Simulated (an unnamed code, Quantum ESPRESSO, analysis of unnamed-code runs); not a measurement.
# Cost and accuracy of the highest mode of the displaced atoms of H_i in TaAlO₄ (C2/m)

Aim: to see which settings move the highest mode of the displaced atoms of H_i in TaAlO₄ (C2/m) at charge +1, by how much and at what price.

Plane-wave PAW DFT in the unnamed code at the zone centre of each supercell. After a relaxation a few atoms at the defect (those nearest to its light atom or its centre) are displaced, the others held, and the harmonic modes are solved. Times come from shared hosts of several kinds and count the displaced-atom runs alone. These are calculated values, not measurements.

The space group named is that of the starting entry; the relaxed host can have a higher one. Starting site of the defect: antibonding, by O. In the base set-up the atom that carries the highest mode (H) ends with O at 1.01, O at 1.98, O at 1.98 and O at 2.15 Å as nearest neighbours. The structures are local minima reached from one kind of start; other sites or distortions can lie lower, and none is compared here.

### Step 1. Size of the cell

Images of the defect overlap, and the zone centre samples the host's bands coarsely; both fade as cells grow, though unevenly, since the sampling depends on the cell's shape. All at LDA, 420 eV.

```
host atoms (repeat)  highest modes (cm⁻¹)   highest lies on  atoms displaced  wall time × threads  note
         24 (6.3 Å)        3173, 935, 842   H25, share 0.95                5             16 s × 4      
         48 (7.4 Å)        3118, 921, 850   H49, share 0.95                5             29 s × 4      
         96 (7.5 Å)        3117, 924, 838   H97, share 0.95                5          1.8 min × 4      
       144 (11.2 Å)        3191, 941, 826  H145, share 0.95                5           12 min × 4
```

Over cells of 24 to 144 atoms the highest mode of the displaced atoms lies between 3117 and 3191 cm⁻¹, ends at 3191 and is still moving by 74 cm⁻¹ between the last two steps. It doesn't move in one direction.

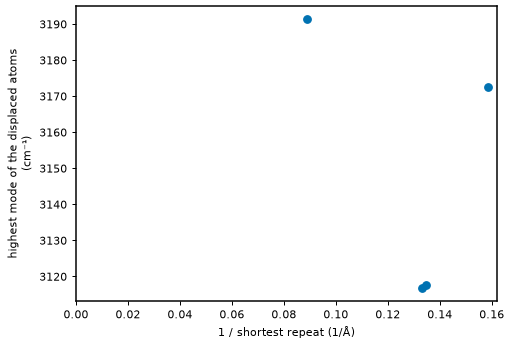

The highest mode of the displaced atoms against the inverse repeat of the cell.

### Step 2. Plane-wave cutoff

The host’s cell is kept, and all else is run anew at each cutoff; differences of energies settle sooner than total energies. 48 host atoms, LDA.

```
cutoff (eV)  highest modes (cm⁻¹)  highest lies on  atoms displaced  wall time × threads  note
        280        2975, 920, 875  H49, share 0.95                5             51 s × 4      
        340        3082, 926, 851  H49, share 0.95                5             55 s × 4      
        420        3118, 921, 850  H49, share 0.95                5             29 s × 4      
        520        3120, 921, 852  H49, share 0.95                5             61 s × 4      
        700        3118, 921, 852  H49, share 0.95                5             62 s × 4
```

Against the cutoff it is within about 10 cm⁻¹ of the last value from 420 eV on. The lowest cutoff compared, 280 eV, is off by 143 cm⁻¹.

### Step 3. Another program

The same cell of 48 host atoms and the same functional (LDA) in Quantum ESPRESSO 7.5, with its own relaxed host cell, other potentials and other cutoffs, and force constants from separate displaced runs.

```
                  program, potentials  highest modes (cm⁻¹)  highest lies on  atoms displaced  wall time × threads  note
                     unnamed, own PAW        3118, 921, 850  H49, share 0.95                5             29 s × 4
Quantum ESPRESSO, GBRV 1.5 LDA, 45 Ry        3165, 904, 841  H49, share 0.95                4                    –
 Quantum ESPRESSO, JTH 2.0 LDA, 40 Ry        3091, 916, 850  H49, share 0.95                4                    –
```

The other program lies up to 48 cm⁻¹ from the unnamed code; potentials, lattice constants, where each relaxation ended and which atoms were displaced all go into that.

### Step 4. Number of displaced atoms

A local mode needs only the atoms that take part in it. 48 host atoms, LDA.

```
asked for  highest modes (cm⁻¹)  highest lies on  atoms displaced  wall time × threads  note
        1        3034, 855, 799  H49, share 1.00                1            6.3 s × 4      
        2        3117, 898, 821  H49, share 0.95                2             11 s × 4      
        4        3118, 921, 842  H49, share 0.95                4             22 s × 4      
        5        3118, 921, 850  H49, share 0.95                5             29 s × 4      
        8        3118, 924, 858  H49, share 0.95                8             47 s × 4      
       14        3118, 931, 874  H49, share 0.95               14             84 s × 4
```

Against the number of displaced atoms the highest mode is within about 10 cm⁻¹ of the last value from 2 atoms on. The lower modes can settle later.

### Step 5. What came out

| Quantity | Value |
| --- | --- |
| highest mode of the displaced atoms, largest cell compared (144 atoms, LDA) | 3191 cm⁻¹ |
| spread over the cutoffs | 145 cm⁻¹ |
| largest distance of the other program from the unnamed code | 48 cm⁻¹ |

In words: Among the rows shown, the highest mode of the displaced atoms spans, largest first: the cutoff (145 cm⁻¹), the number of displaced atoms (84 cm⁻¹), the cell (size and shape) (74 cm⁻¹) and program and potentials (74 cm⁻¹). Each range rests on a few rows, one of which can set it, so near ranges are not ranked by this. Harmonic modes with the far atoms held. The modes aren't set against the host's spectrum here; a mode inside it is discrete only because the far atoms are held. 1 more set-up of this series ran and is not shown (cell of 192 atoms): failed, did not pass the tests of state used here, repeated a row, stood alone in its kind, or finished and is held back. With them the ranges can be wider and the order can change.

Measured cost of this study's runs, whether or not they are used above, on shared hosts:

| program | run | level | formula | atoms | charge | k-mesh | cutoff | hardware | runs | wall time |
| --- | --- | --- | --- | --- | --- | --- | --- | --- | --- | --- |
| unnamed code | relaxation of atoms | LDA | Ta8Al8HO32; TaAlO4; Ta16Al16HO64 | 24 to 97 | 0 to +1 | 1×1×1 to 1×1×2 | 420 eV to 700 eV | 4 threads of AMD EPYC 9R45 (Zen 5) | 10 | 4 to 66 s each |
| unnamed code | SCF | LDA | Ta8Al8HO32; TaAlO4; Ta16Al16HO64 | 12 to 97 | 0 to +1 | 1×1×1 to 8×8×5 | 420 eV to 700 eV | 4 threads of AMD EPYC 9R45 (Zen 5) | 11 | 0.4 to 52 s each |
| unnamed code | SCF | LDA, spin-polarised | Ta8Al8HO32; Ta16Al16HO64 | 49 to 97 | 0 | 1×1×1 to 2×2×2 | 420 eV to 700 eV | 4 threads of AMD EPYC 9R45 (Zen 5) | 4 | 4.2 s to 2.2 min each |
| unnamed code | SCF and bands | LDA | TaAlO4 | 12 | 0 | 4×4×4 to 8×8×5 | 420 eV to 700 eV | 4 threads of AMD EPYC 9R45 (Zen 5) | 4 | 6.6 to 21 s each |
| unnamed code | phonons of some atoms, from a saved state | LDA | Ta8Al8HO32; Ta16Al16HO64 | 49 to 97 | +1 | 1×1×1 | 420 eV to 700 eV | 4 threads of AMD EPYC 9R45 (Zen 5) | 8 | 6.3 s to 1.8 min each |
| unnamed code | SCF | LDA | TaAlO4; Ta4Al4HO16; Ta8Al8HO32 | 12 to 49 | 0 to +1 | 1×1×1 to 8×8×5 | 420 eV to 520 eV | 4 threads of Intel Xeon Platinum 8488C (Sapphire Rapids) | 7 | 1.3 to 12 s each |
| unnamed code | relaxation of atoms | LDA | TaAlO4; Ta4Al4HO16; Ta8Al8HO32 | 12 to 49 | 0 to +1 | 1×1×1 to 1×1×2 | 420 eV to 520 eV | 4 threads of Intel Xeon Platinum 8488C (Sapphire Rapids) | 7 | 3.1 to 37 s each |
| unnamed code | cell relaxation | LDA | TaAlO4 | 12 | 0 | 8×8×5 | 420 eV | 4 threads of Arm Neoverse V2 | 1 | 86 s |
| unnamed code | DFPT phonons | PBEsol | TaAlO4 | 12 | 0 | 7×7×4 | 420 eV | 4 threads of Arm Neoverse V2 | 1 | 12 min |
| unnamed code | write-host-input (post-processing) | LDA | TaAlO4 | 12 | 0 | – | – | 4 threads of Intel Xeon Platinum 8488C (Sapphire Rapids) | 4 | 0.55 to 0.65 s each |
| unnamed code | SCF | LDA, spin-polarised | Ta4Al4HO16; Ta8Al8HO32 | 25 to 49 | 0 | 1×1×1 | 420 eV to 520 eV | 4 threads of Intel Xeon Platinum 8488C (Sapphire Rapids) | 2 | 2.9 to 10 s each |
| unnamed code | SCF and bands | LDA | TaAlO4 | 12 | 0 | 2×1×1 to 8×8×5 | 420 eV to 520 eV | 4 threads of Intel Xeon Platinum 8488C (Sapphire Rapids) | 2 | 22 to 27 s each |
| unnamed code | place-levels (post-processing) | LDA | Ta4Al4HO16; Ta8Al8HO32 | 25 to 49 | 0 | – | – | 4 threads of Intel Xeon Platinum 8488C (Sapphire Rapids) | 2 | 0.1 to 0.14 s each |
| unnamed code | phonons of some atoms, from a saved state | LDA | Ta4Al4HO16; Ta8Al8HO32 | 25 to 49 | +1 | 1×1×1 | 420 eV to 520 eV | 4 threads of Intel Xeon Platinum 8488C (Sapphire Rapids) | 2 | 16 to 61 s each |
| unnamed code | write-host-input (post-processing) | LDA | TaAlO4 | 12 | 0 | – | – | 4 threads of AMD EPYC 9R45 (Zen 5) | 6 | 0.34 to 0.43 s each |
| unnamed code | relaxation of atoms and bands | LDA | TaAlO4 | 12 | 0 | 2×2×2 | 420 eV | 4 threads of AMD EPYC 9R45 (Zen 5) | 1 | 7.6 s |
| unnamed code | place-levels (post-processing) | LDA | Ta16Al16HO64; Ta8Al8HO32 | 49 to 97 | 0 | – | – | 4 threads of AMD EPYC 9R45 (Zen 5) | 4 | 0.04 to 0.13 s each |
| unnamed code | SCF | LDA | TaAlO4 | 12 to 96 | 0 | 1×1×1 to 8×8×5 | 420 eV | 4 threads of Intel Xeon 6975P-C (Granite Rapids) | 2 | 4.3 to 5.5 s each |
| unnamed code | relaxation of atoms | LDA | TaAlO4 | 96 | 0 | 1×1×1 | 420 eV | 4 threads of Arm Neoverse N1 | 1 | 1.7 min |
| unnamed code | SCF | LDA | TaAlO4; Ta8Al8HO32 | 12 to 144 | 0 to +1 | 1×1×1 to 8×8×5 | 280 eV to 420 eV | 4 threads of Arm Neoverse V1 | 6 | 1.6 to 30 s each |
| unnamed code | relaxation of atoms | LDA | TaAlO4; Ta8Al8HO32 | 24 to 49 | 0 to +1 | 1×1×1 to 1×1×2 | 280 eV | 4 threads of Arm Neoverse V1 | 4 | 5.5 to 35 s each |
| unnamed code | write-host-input (post-processing) | LDA | TaAlO4 | 12 | 0 | – | – | 4 threads of Arm Neoverse V1 | 2 | 0.67 to 0.77 s each |
| unnamed code | SCF | LDA, spin-polarised | Ta8Al8HO32 | 49 | 0 | 1×1×1 | 280 eV | 4 threads of Arm Neoverse V1 | 1 | 10 s |
| unnamed code | SCF and bands | LDA | TaAlO4 | 12 | 0 | 8×8×5 | 280 eV | 4 threads of Arm Neoverse V1 | 1 | 29 s |
| unnamed code | place-levels (post-processing) | LDA | Ta8Al8HO32 | 49 | 0 | – | – | 4 threads of Arm Neoverse V1 | 1 | 0.19 s |
| unnamed code | phonons of some atoms, from a saved state | LDA | Ta8Al8HO32 | 49 | +1 | 1×1×1 | 280 eV | 4 threads of Arm Neoverse V1 | 1 | 51 s |
| unnamed code | SCF | LDA | TaAlO4; Ta8Al8HO32 | 12 to 49 | 0 to +1 | 1×1×1 to 8×8×5 | 340 eV | 4 threads of Intel Xeon Platinum 8259CL at 2.50GHz (Skylake/Cascade Lake) | 4 | 1.9 to 5.7 s each |
| unnamed code | relaxation of atoms | LDA | TaAlO4; Ta8Al8HO32 | 24 to 49 | 0 to +1 | 1×1×1 to 1×1×2 | 340 eV | 4 threads of Intel Xeon Platinum 8259CL at 2.50GHz (Skylake/Cascade Lake) | 4 | 8.4 to 36 s each |
| unnamed code | write-host-input (post-processing) | LDA | TaAlO4 | 12 | 0 | – | – | 4 threads of Intel Xeon Platinum 8259CL at 2.50GHz (Skylake/Cascade Lake) | 2 | 0.91 to 1.1 s each |
| unnamed code | SCF | LDA, spin-polarised | Ta8Al8HO32 | 49 | 0 | 1×1×1 | 340 eV | 4 threads of Intel Xeon Platinum 8259CL at 2.50GHz (Skylake/Cascade Lake) | 1 | 11 s |
| unnamed code | SCF and bands | LDA | TaAlO4 | 12 | 0 | 8×8×5 | 340 eV | 4 threads of Intel Xeon Platinum 8259CL at 2.50GHz (Skylake/Cascade Lake) | 1 | 25 s |
| unnamed code | place-levels (post-processing) | LDA | Ta8Al8HO32 | 49 | 0 | – | – | 4 threads of Intel Xeon Platinum 8259CL at 2.50GHz (Skylake/Cascade Lake) | 1 | 0.21 s |
| unnamed code | DFPT phonons | LDA | TaAlO4 | 12 | 0 | 6×6×4 | 340 eV | 4 threads of Intel Xeon Platinum 8259CL at 2.50GHz (Skylake/Cascade Lake) | 1 | 5.3 min |
| unnamed code | phonons of some atoms, from a saved state | LDA | Ta8Al8HO32 | 49 | +1 | 1×1×1 | 340 eV | 4 threads of Intel Xeon Platinum 8259CL at 2.50GHz (Skylake/Cascade Lake) | 1 | 55 s |
| unnamed code | relaxation of atoms | LDA | TaAlO4; Ta24Al24HO96 | 36 to 145 | 0 to +1 | 1×1×1 to 1×2×2 | 420 eV | 4 threads of Arm Neoverse V2 | 4 | 18 s to 7.2 min each |
| unnamed code | write-host-input (post-processing) | LDA | TaAlO4 | 12 | 0 | – | – | 4 threads of Arm Neoverse V2 | 2 | 0.6 to 0.7 s each |
| unnamed code | SCF | LDA | Ta24Al24HO96; TaAlO4 | 36 to 145 | 0 to +1 | 1×1×1 to 1×2×2 | 420 eV | 4 threads of Arm Neoverse V2 | 2 | 7.3 to 47 s each |
| unnamed code | SCF | LDA, spin-polarised | Ta24Al24HO96 | 145 | 0 | 1×1×1 | 420 eV | 4 threads of Arm Neoverse V2 | 1 | 1.7 min |
| unnamed code | SCF and bands | LDA | TaAlO4 | 12 | 0 | 8×8×5 | 420 eV | 4 threads of Arm Neoverse V2 | 1 | 46 s |
| unnamed code | place-levels (post-processing) | LDA | Ta24Al24HO96 | 145 | 0 | – | – | 4 threads of Arm Neoverse V2 | 1 | 0.23 s |
| unnamed code | DFPT phonons | LDA | TaAlO4 | 12 | 0 | 6×6×4 | 420 eV | 4 threads of Arm Neoverse V2 | 1 | 6.9 min |
| unnamed code | phonons of some atoms, from a saved state | LDA | Ta24Al24HO96 | 145 | +1 | 1×1×1 | 420 eV | 4 threads of Arm Neoverse V2 | 1 | 12 min |

Each time is that of one step. Some steps read the files of earlier runs, which need not all be listed here.

[Logs are printed without paths, hosts, clocks, repeated set-up lines and the standing remarks that a program may print on its own settings, such as how far it seeks lower states.]

[Hosts, paths, dates, database ids (printed as entryN), source tags and the programs' standing remarks are cut or masked in the printed files.]
